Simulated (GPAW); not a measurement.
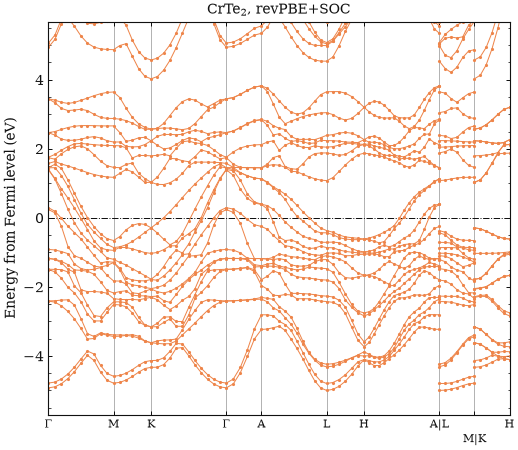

Band structure. Energies are counted from the Fermi level.

Which Bravais lattice do the labels of the path belong to?

A hexagonal (primitive) lattice: the path Γ–M–K–Γ–A–L–H–A|L–M|K–H runs through the special points of its Brillouin zone.

Calculation on CdI2-type CrTe2, space group P-3m1 (No. 164), 3 atoms in the cell; a = 3.863 Å, c = 6.200 Å (hexagonal axes).

GPAW 26.7.0; revPBE, the program's PAW data sets (release 1.2.1) made for this functional, collinear spin, ferromagnetic start, spin-orbit coupling, 5×5×3 k mesh, 600 eV cutoff, Fermi-Dirac smearing of 0.05 eV.

Does this material conduct, going by its bands?

A metal: 6 spinor bands cross the Fermi level along this path.

The k mesh is coarse (spacing up to 0.38 Å⁻¹), so the values aren't converged. Spin-orbit coupling was added after a scalar SCF, so levels and gaps hold it while energy, forces, pressure and moments don't. This program's spin-orbit splittings come out too wide for heavy elements. A cell with one magnetic atom can't hold antiferromagnetic order, which such compounds often take. The run is magnetic, so time reversal doesn't pair the spinor levels. The cell is a database's computed one. Bands are joined in order of energy, so crossings between the computed points show as kinks or gaps.

The revPBE band structure behind this (3 atoms in its input) needed 2.3 min of wall time on one thread of AMD EPYC 7B13 (Zen 3). The host was shared, so the time is rough.
